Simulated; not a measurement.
# C3H7Al: Born-Oppenheimer dynamics

Aim: follow C3H7Al for 20 steps with a Langevin thermostat (300 K) and see how far bonds stretch and how energy moves between motion and potential.

Method: PBE/6-31G* with D4 dispersion; program: unnamed code, Gaussian basis.

**1. Structure used throughout**

An earlier PBE0-D4 in a triple-zeta def2 set relaxation fixed the geometry.

SMILES `C=[C](C)[AlH2]`, 11 atoms, charge 0, spin multiplicity 1.

Atoms are counted from 1 here; the program's logs count them from 0.

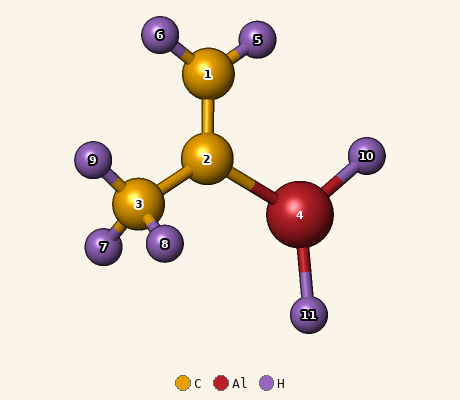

The structure; carbon amber, aluminium red, hydrogen purple; atoms are numbered from 1 in the order of the file.

**2. Dynamics**

Contents of in.yaml:

```yaml
crystal:
  periodic: [false, false, false]
  atoms:
    - {symbol: C, position_ang: [-0.296458, 1.447305, -0.049378]}
    - {symbol: C, position_ang: [-0.041495, 0.136769, 0.040121]}
    - {symbol: C, position_ang: [-0.369058, -0.625223, 1.290737]}
    - {symbol: Al, position_ang: [0.765587, -0.649334, -1.548308]}
    - {symbol: H, position_ang: [-0.068427, 2.020355, -0.944709]}
    - {symbol: H, position_ang: [-0.746046, 2.009614, 0.770768]}
    - {symbol: H, position_ang: [-1.068687, -1.441701, 1.085877]}
    - {symbol: H, position_ang: [0.524447, -1.093365, 1.715603]}
    - {symbol: H, position_ang: [-0.812991, 0.016732, 2.058452]}
    - {symbol: H, position_ang: [1.035283, 0.314463, -2.781511]}
    - {symbol: H, position_ang: [1.143244, -2.192614, -1.617152]}
basis:
  gaussian: {orbitals: "6-31G*"}
hamiltonian: {xc: {name: PBE}, dispersion: d4}
md: {timestep: 1 fs, n_steps: 20, ensemble: nvt_langevin, temperature: 300, initial_velocities: maxwell_boltzmann, friction: 0.01, seed: 987}
```

The run is started by

```
> dft run in.yaml --threads 2 --pin off --events-out ev --progress --plain --max-ram 4352MiB
```

Output:

```text
Functional definition: PBE
  name "PBE"
  cite "Perdew, Burke & Ernzerhof, Phys. Rev. Lett. 77, 3865 (1996) doi:10.1103/PhysRevLett.77.3865"
  parent pbe
  parameter kappa = 0.804
  parameter beta = 0.06672455060314922
  exchange = pbe_x(kappa = kappa, mu = beta*pi^2/3)
  correlation = pbe_c(beta = beta)
1013 factors; their error is unknown
mean field evaluation 1: about -9803.0919 eV, gradient 5.8e1 eV
mean field evaluation 2: about -9770.3704 eV, gradient 1.1e2 eV
mean field evaluation 4: about -9811.6456 eV, gradient 1.3e1 eV
mean field evaluation 8: about -9812.0591 eV, gradient 2.4e-1 eV
mean field evaluation 16: about -9812.0011 eV, gradient 3.8e-4 eV
mean field -9812.00110093 eV, -360.5843896461 hartree, gradient 5.0e-5 eV, S^2 0.000000; 0 other end points of the search recorded, 0 dependent functions left out
the calculation of the forces begins
reference -9812.00114296 eV, -360.5843911906 hartree; 19, 19 occupied and 59, 59 virtual orbitals, 1013 factors
md step     0: t =     0.00 fs  T =   272.7 K  F+E_penalty+E_count = -9812.20246247 eV  E_kin = 0.387780 eV  (27 SCF iters)
these checks for a lower state are left out or cut short: starts, cluster_reference, orbital_swaps, neighbouring_geometries, increment
1013 factors; their error is unknown
mean field -9811.98028806 eV, -360.5836247872 hartree, gradient 9.6e-6 eV, S^2 0.000000; 0 other end points of the search recorded, 0 dependent functions left out
the calculation of the forces begins
reference -9811.98033012 eV, -360.5836263328 hartree; 19, 19 occupied and 59, 59 virtual orbitals, 1013 factors
md step     1: t =     1.00 fs  T =   260.8 K  F+E_penalty+E_count = -9812.18123518 eV  E_kin = 0.370766 eV  (30 SCF iters, 3 dispersion substeps)
these checks for a lower state are left out or cut short: starts, cluster_reference, orbital_swaps, neighbouring_geometries, increment
1013 factors; their error is unknown
mean field evaluation 32: about -9811.9121 eV, gradient 9.5e-6 eV
mean field -9811.91209064 eV, -360.5811185781 hartree, gradient 9.5e-6 eV, S^2 0.000000; 0 other end points of the search recorded, 0 dependent functions left out
the calculation of the forces begins
reference -9811.91213274 eV, -360.5811201253 hartree; 19, 19 occupied and 59, 59 virtual orbitals, 1013 factors
md step     2: t =     2.00 fs  T =   224.1 K  F+E_penalty+E_count = -9812.11257360 eV  E_kin = 0.318667 eV  (30 SCF iters, 3 dispersion substeps)
these checks for a lower state are left out or cut short: starts, cluster_reference, orbital_swaps, neighbouring_geometries, increment
1013 factors; their error is unknown
mean field -9811.84772403 eV, -360.5787531489 hartree, gradient 9.5e-6 eV, S^2 0.000000; 0 other end points of the search recorded, 0 dependent functions left out
the calculation of the forces begins
reference -9811.84776615 eV, -360.5787546969 hartree; 19, 19 occupied and 59, 59 virtual orbitals, 1013 factors
md step     3: t =     3.00 fs  T =   164.9 K  F+E_penalty+E_count = -9812.04773510 eV  E_kin = 0.234452 eV  (31 SCF iters, 3 dispersion substeps)
these checks for a lower state are left out or cut short: starts, cluster_reference, orbital_swaps, neighbouring_geometries, increment
1013 factors; their error is unknown
mean field -9811.81561296 eV, -360.5775730887 hartree, gradient 9.5e-6 eV, S^2 0.000000; 0 other end points of the search recorded, 0 dependent functions left out
the calculation of the forces begins
reference -9811.81565507 eV, -360.5775746363 hartree; 19, 19 occupied and 59, 59 virtual orbitals, 1013 factors
md step     4: t =     4.00 fs  T =   121.2 K  F+E_penalty+E_count = -9812.01520586 eV  E_kin = 0.172343 eV  (31 SCF iters, 3 dispersion substeps)
these checks for a lower state are left out or cut short: starts, cluster_reference, orbital_swaps, neighbouring_geometries, increment
1013 factors; their error is unknown
mean field -9811.80328931 eV, -360.5771202031 hartree, gradient 9.6e-6 eV, S^2 0.000000; 0 other end points of the search recorded, 0 dependent functions left out
the calculation of the forces begins
reference -9811.80333140 eV, -360.5771217500 hartree; 19, 19 occupied and 59, 59 virtual orbitals, 1013 factors
md step     5: t =     5.00 fs  T =   125.7 K  F+E_penalty+E_count = -9812.00251195 eV  E_kin = 0.178747 eV  (30 SCF iters, 3 dispersion substeps)
these checks for a lower state are left out or cut short: starts, cluster_reference, orbital_swaps, neighbouring_geometries, increment
1013 factors; their error is unknown
mean field -9811.78718253 eV, -360.5765282899 hartree, gradient 9.7e-6 eV, S^2 0.000000; 0 other end points of the search recorded, 0 dependent functions left out
the calculation of the forces begins
reference -9811.78722462 eV, -360.5765298365 hartree; 19, 19 occupied and 59, 59 virtual orbitals, 1013 factors
md step     6: t =     6.00 fs  T =   118.3 K  F+E_penalty+E_count = -9811.98609090 eV  E_kin = 0.168247 eV  (30 SCF iters, 3 dispersion substeps)
these checks for a lower state are left out or cut short: starts, cluster_reference, orbital_swaps, neighbouring_geometries, increment
1013 factors; their error is unknown
mean field evaluation 64: about -9811.7660 eV, gradient 1.8e-4 eV
mean field -9811.76599995 eV, -360.5757498445 hartree, gradient 9.9e-6 eV, S^2 0.000000; 0 other end points of the search recorded, 0 dependent functions left out
the calculation of the forces begins
reference -9811.76604206 eV, -360.5757513917 hartree; 19, 19 occupied and 59, 59 virtual orbitals, 1013 factors
md step     7: t =     7.00 fs  T =   110.3 K  F+E_penalty+E_count = -9811.96468094 eV  E_kin = 0.156819 eV  (30 SCF iters, 3 dispersion substeps)
these checks for a lower state are left out or cut short: starts, cluster_reference, orbital_swaps, neighbouring_geometries, increment
1013 factors; their error is unknown
mean field -9811.75347573 eV, -360.5752895875 hartree, gradient 1.0e-5 eV, S^2 0.000000; 0 other end points of the search recorded, 0 dependent functions left out
the calculation of the forces begins
reference -9811.75351787 eV, -360.5752911362 hartree; 19, 19 occupied and 59, 59 virtual orbitals, 1013 factors
md step     8: t =     8.00 fs  T =   105.5 K  F+E_penalty+E_count = -9811.95202655 eV  E_kin = 0.150005 eV  (30 SCF iters, 3 dispersion substeps)
these checks for a lower state are left out or cut short: starts, cluster_reference, orbital_swaps, neighbouring_geometries, increment
1013 factors; their error is unknown
mean field -9811.76496559 eV, -360.5757118323 hartree, gradient 1.0e-5 eV, S^2 0.000000; 0 other end points of the search recorded, 0 dependent functions left out
the calculation of the forces begins
reference -9811.76500778 eV, -360.5757133826 hartree; 19, 19 occupied and 59, 59 virtual orbitals, 1013 factors
md step     9: t =     9.00 fs  T =   104.0 K  F+E_penalty+E_count = -9811.96349113 eV  E_kin = 0.147890 eV  (30 SCF iters, 3 dispersion substeps)
these checks for a lower state are left out or cut short: starts, cluster_reference, orbital_swaps, neighbouring_geometries, increment
1013 factors; their error is unknown
mean field -9811.81123290 eV, -360.5774121247 hartree, gradient 1.0e-5 eV, S^2 0.000000; 0 other end points of the search recorded, 0 dependent functions left out
the calculation of the forces begins
reference -9811.81127513 eV, -360.5774136766 hartree; 19, 19 occupied and 59, 59 virtual orbitals, 1013 factors
md step    10: t =    10.00 fs  T =   131.0 K  F+E_penalty+E_count = -9812.00981571 eV  E_kin = 0.186195 eV  (30 SCF iters, 3 dispersion substeps)
these checks for a lower state are left out or cut short: starts, cluster_reference, orbital_swaps, neighbouring_geometries, increment
1013 factors; their error is unknown
mean field -9811.86186750 eV, -360.5792729117 hartree, gradient 1.1e-5 eV, S^2 0.000000; 0 other end points of the search recorded, 0 dependent functions left out
the calculation of the forces begins
reference -9811.86190979 eV, -360.5792744658 hartree; 19, 19 occupied and 59, 59 virtual orbitals, 1013 factors
md step    11: t =    11.00 fs  T =   176.2 K  F+E_penalty+E_count = -9812.06058832 eV  E_kin = 0.250563 eV  (30 SCF iters, 3 dispersion substeps)
these checks for a lower state are left out or cut short: starts, cluster_reference, orbital_swaps, neighbouring_geometries, increment
1013 factors; their error is unknown
mean field evaluation 96: about -9811.9198 eV, gradient 1.7e0 eV
mean field -9811.87153118 eV, -360.5796280455 hartree, gradient 1.1e-5 eV, S^2 0.000000; 0 other end points of the search recorded, 0 dependent functions left out
the calculation of the forces begins
reference -9811.87157355 eV, -360.5796296024 hartree; 19, 19 occupied and 59, 59 virtual orbitals, 1013 factors
md step    12: t =    12.00 fs  T =   186.1 K  F+E_penalty+E_count = -9812.07048077 eV  E_kin = 0.264626 eV  (30 SCF iters, 3 dispersion substeps)
these checks for a lower state are left out or cut short: starts, cluster_reference, orbital_swaps, neighbouring_geometries, increment
1013 factors; their error is unknown
mean field -9811.83985015 eV, -360.5784637890 hartree, gradient 1.1e-5 eV, S^2 0.000000; 0 other end points of the search recorded, 0 dependent functions left out
the calculation of the forces begins
reference -9811.83989259 eV, -360.5784653487 hartree; 19, 19 occupied and 59, 59 virtual orbitals, 1013 factors
md step    13: t =    13.00 fs  T =   149.8 K  F+E_penalty+E_count = -9812.03902966 eV  E_kin = 0.213064 eV  (30 SCF iters, 3 dispersion substeps)
these checks for a lower state are left out or cut short: starts, cluster_reference, orbital_swaps, neighbouring_geometries, increment
1013 factors; their error is unknown
mean field -9811.81044877 eV, -360.5773833085 hartree, gradient 1.1e-5 eV, S^2 0.000000; 0 other end points of the search recorded, 0 dependent functions left out
the calculation of the forces begins
reference -9811.81049128 eV, -360.5773848704 hartree; 19, 19 occupied and 59, 59 virtual orbitals, 1013 factors
md step    14: t =    14.00 fs  T =   143.5 K  F+E_penalty+E_count = -9812.00980554 eV  E_kin = 0.204024 eV  (30 SCF iters, 3 dispersion substeps)
these checks for a lower state are left out or cut short: starts, cluster_reference, orbital_swaps, neighbouring_geometries, increment
1013 factors; their error is unknown
mean field -9811.81741568 eV, -360.5776393375 hartree, gradient 1.1e-5 eV, S^2 0.000000; 0 other end points of the search recorded, 0 dependent functions left out
the calculation of the forces begins
reference -9811.81745820 eV, -360.5776409002 hartree; 19, 19 occupied and 59, 59 virtual orbitals, 1013 factors
md step    15: t =    15.00 fs  T =   157.3 K  F+E_penalty+E_count = -9812.01692449 eV  E_kin = 0.223704 eV  (30 SCF iters, 3 dispersion substeps)
these checks for a lower state are left out or cut short: starts, cluster_reference, orbital_swaps, neighbouring_geometries, increment
1013 factors; their error is unknown
mean field evaluation 128: about -9811.8500 eV, gradient 2.6e-3 eV
mean field -9811.85001778 eV, -360.5788374424 hartree, gradient 1.1e-5 eV, S^2 0.000000; 0 other end points of the search recorded, 0 dependent functions left out
the calculation of the forces begins
reference -9811.85006028 eV, -360.5788390043 hartree; 19, 19 occupied and 59, 59 virtual orbitals, 1013 factors
md step    16: t =    16.00 fs  T =   172.1 K  F+E_penalty+E_count = -9812.04965551 eV  E_kin = 0.244742 eV  (30 SCF iters, 3 dispersion substeps)
these checks for a lower state are left out or cut short: starts, cluster_reference, orbital_swaps, neighbouring_geometries, increment
1013 factors; their error is unknown
mean field -9811.87994521 eV, -360.5799372555 hartree, gradient 1.1e-5 eV, S^2 0.000000; 0 other end points of the search recorded, 0 dependent functions left out
the calculation of the forces begins
reference -9811.87998766 eV, -360.5799388155 hartree; 19, 19 occupied and 59, 59 virtual orbitals, 1013 factors
md step    17: t =    17.00 fs  T =   179.4 K  F+E_penalty+E_count = -9812.07966435 eV  E_kin = 0.255053 eV  (30 SCF iters, 3 dispersion substeps)
these checks for a lower state are left out or cut short: starts, cluster_reference, orbital_swaps, neighbouring_geometries, increment
1013 factors; their error is unknown
mean field -9811.88364337 eV, -360.5800731603 hartree, gradient 1.2e-5 eV, S^2 0.000000; 0 other end points of the search recorded, 0 dependent functions left out
the calculation of the forces begins
reference -9811.88368576 eV, -360.5800747179 hartree; 19, 19 occupied and 59, 59 virtual orbitals, 1013 factors
1013 factors; their error is unknown
mean field evaluation 160: about -9811.8836 eV, gradient 2.4e-3 eV
mean field -9811.88364337 eV, -360.5800731603 hartree, gradient 2.6e-5 eV, S^2 0.000000; 1 other end points of the search recorded, 0 dependent functions left out
the calculation of the forces begins
reference -9811.88368576 eV, -360.5800747179 hartree; 19, 19 occupied and 59, 59 virtual orbitals, 1013 factors
md step    18: t =    18.00 fs  T =   190.7 K  F+E_penalty+E_count = -9812.08337532 eV  E_kin = 0.271165 eV  (29 SCF iters, 3 dispersion substeps)
these checks for a lower state are left out or cut short: starts, cluster_reference, orbital_swaps, neighbouring_geometries, increment
1013 factors; their error is unknown
mean field -9811.86273962 eV, -360.5793049617 hartree, gradient 1.1e-5 eV, S^2 0.000000; 0 other end points of the search recorded, 0 dependent functions left out
the calculation of the forces begins
reference -9811.86278192 eV, -360.5793065163 hartree; 19, 19 occupied and 59, 59 virtual orbitals, 1013 factors
md step    19: t =    19.00 fs  T =   176.0 K  F+E_penalty+E_count = -9812.06245028 eV  E_kin = 0.250225 eV  (31 SCF iters, 3 dispersion substeps)
these checks for a lower state are left out or cut short: starts, cluster_reference, orbital_swaps, neighbouring_geometries, increment
1013 factors; their error is unknown
mean field -9811.84317362 eV, -360.5785859245 hartree, gradient 1.1e-5 eV, S^2 0.000000; 0 other end points of the search recorded, 0 dependent functions left out
the calculation of the forces begins
reference -9811.84321584 eV, -360.5785874759 hartree; 19, 19 occupied and 59, 59 virtual orbitals, 1013 factors
1013 factors; their error is unknown
mean field evaluation 192: about -9811.8430 eV, gradient 3.2e-1 eV
mean field -9811.84317362 eV, -360.5785859245 hartree, gradient 2.6e-5 eV, S^2 0.000000; 1 other end points of the search recorded, 0 dependent functions left out
the calculation of the forces begins
reference -9811.84321584 eV, -360.5785874759 hartree; 19, 19 occupied and 59, 59 virtual orbitals, 1013 factors
md step    20: t =    20.00 fs  T =   172.1 K  F+E_penalty+E_count = -9812.04285149 eV  E_kin = 0.244668 eV  (29 SCF iters, 3 dispersion substeps)
Total energy: -9812.04289371 eV, -360.5859255023 hartree
Atom 0 at    -0.303821     1.463702    -0.024486 Å, force    -0.440372    -0.233759     0.191966 eV/Å
Atom 1 at    -0.093933     0.136695     0.052791 Å, force     0.360418    -0.869066     0.855343 eV/Å
Atom 2 at    -0.348842    -0.644654     1.366504 Å, force     1.905254     0.472572    -1.678692 eV/Å
Atom 3 at     0.728244    -0.636945    -1.565113 Å, force    -0.251922    -1.010281     0.505504 eV/Å
Atom 4 at    -0.101906     1.922015    -0.972947 Å, force     0.086535     0.922787    -0.600694 eV/Å
Atom 5 at    -0.767124     2.069149     0.772317 Å, force     0.164250     0.028409    -0.017311 eV/Å
Atom 6 at    -1.064079    -1.407113     1.162152 Å, force    -0.904705    -1.080344    -0.010000 eV/Å
Atom 7 at     0.618081    -1.147931     1.659574 Å, force    -0.756519     0.324367     0.136712 eV/Å
Atom 8 at    -0.715667     0.018607     2.124987 Å, force    -0.242711     0.498265     0.952326 eV/Å
Atom 9 at     0.969220     0.266562    -2.818282 Å, force     0.114252     0.413263    -0.395321 eV/Å
Atom 10 at     1.045794    -2.261654    -1.661152 Å, force    -0.034480     0.533786     0.060166 eV/Å
Dipole moment:    -0.066743     0.112317     0.182687 e Å
```

Wall time 26 s (2 threads of Arm Neoverse V2, shared host).

**3. Frames and traces**

Step by step, with energies from the first frame:

| time (fs) | T (K) | potential (meV) | Al4–H11 (Å) |
| --- | --- | --- | --- |
| 0.0 | 273 | 0.0 | 1.590 |
| 1.0 | 261 | 21.2 | 1.611 |
| 2.0 | 224 | 89.9 | 1.631 |
| 3.0 | 165 | 154.7 | 1.647 |
| 4.0 | 121 | 187.3 | 1.658 |
| 5.0 | 126 | 200.0 | 1.663 |
| 6.0 | 118 | 216.4 | 1.663 |
| 7.0 | 110 | 237.8 | 1.658 |
| 8.0 | 105 | 250.4 | 1.645 |
| 9.0 | 104 | 239.0 | 1.626 |
| 10.0 | 131 | 192.6 | 1.601 |
| 11.0 | 176 | 141.9 | 1.575 |
| 12.0 | 186 | 132.0 | 1.554 |
| 13.0 | 150 | 163.4 | 1.541 |
| 14.0 | 143 | 192.7 | 1.540 |
| 15.0 | 157 | 185.5 | 1.548 |
| 16.0 | 172 | 152.8 | 1.563 |
| 17.0 | 179 | 122.8 | 1.583 |
| 18.0 | 191 | 119.1 | 1.608 |
| 19.0 | 176 | 140.0 | 1.635 |
| 20.0 | 172 | 159.6 | 1.658 |

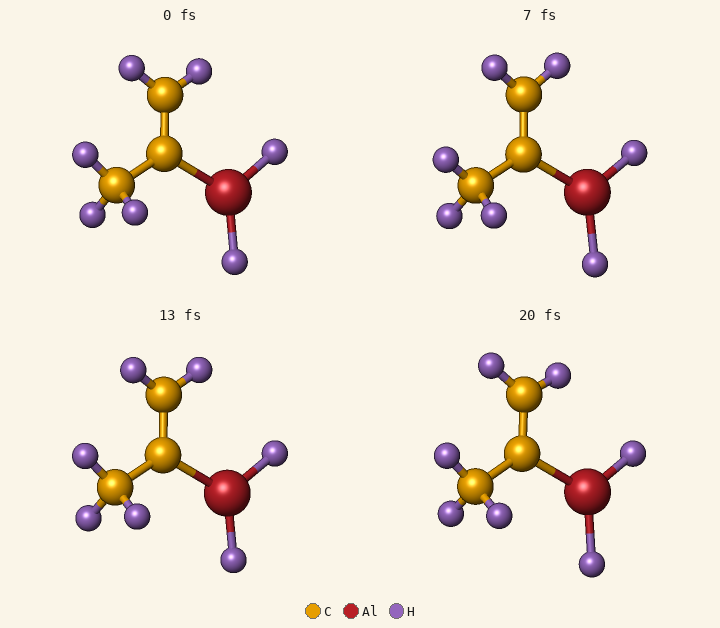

Four frames; sticks are those of the first frame.

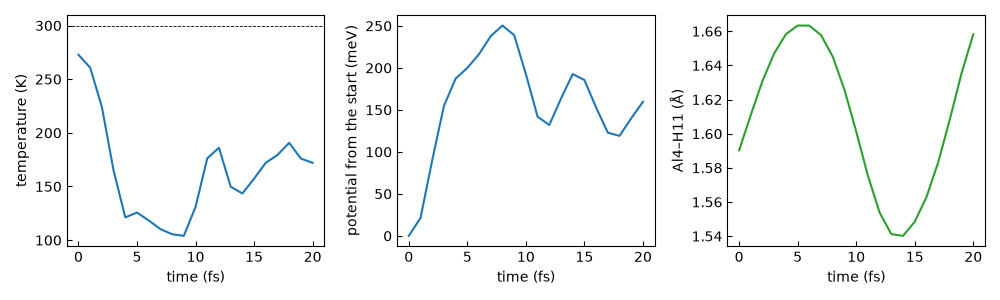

Temperature (the set value dashed), potential energy and the bond that swings most.

Positions (Å) and forces (eV/Å) at 20.0 fs:

```xyz
11

C    -0.304    1.464   -0.024   -0.440   -0.234    0.192
C    -0.094    0.137    0.053    0.360   -0.869    0.855
C    -0.349   -0.645    1.367    1.905    0.473   -1.679
Al    0.728   -0.637   -1.565   -0.252   -1.010    0.506
H    -0.102    1.922   -0.973    0.087    0.923   -0.601
H    -0.767    2.069    0.772    0.164    0.028   -0.017
H    -1.064   -1.407    1.162   -0.905   -1.080   -0.010
H     0.618   -1.148    1.660   -0.757    0.324    0.137
H    -0.716    0.019    2.125   -0.243    0.498    0.952
H     0.969    0.267   -2.818    0.114    0.413   -0.395
H     1.046   -2.262   -1.661   -0.034    0.534    0.060
```

**4. What came out**

```
                         quantity                          value
                           length             20 steps of 1.0 fs
temperature, first and last frame                     273, 172 K
         temperature, second half  mean 167 K, from 131 to 191 K
           swing of the potential                        250 meV
                 range of Al4–H11               1.540 to 1.663 Å
```

What this shows: The temperature starts at 273 K and ranges from 104 to 273 K; in so small a system it swings widely. Al4–H11 swings most, by 0.12 Å; no bond breaks. A run of 20 fs gives no averages.
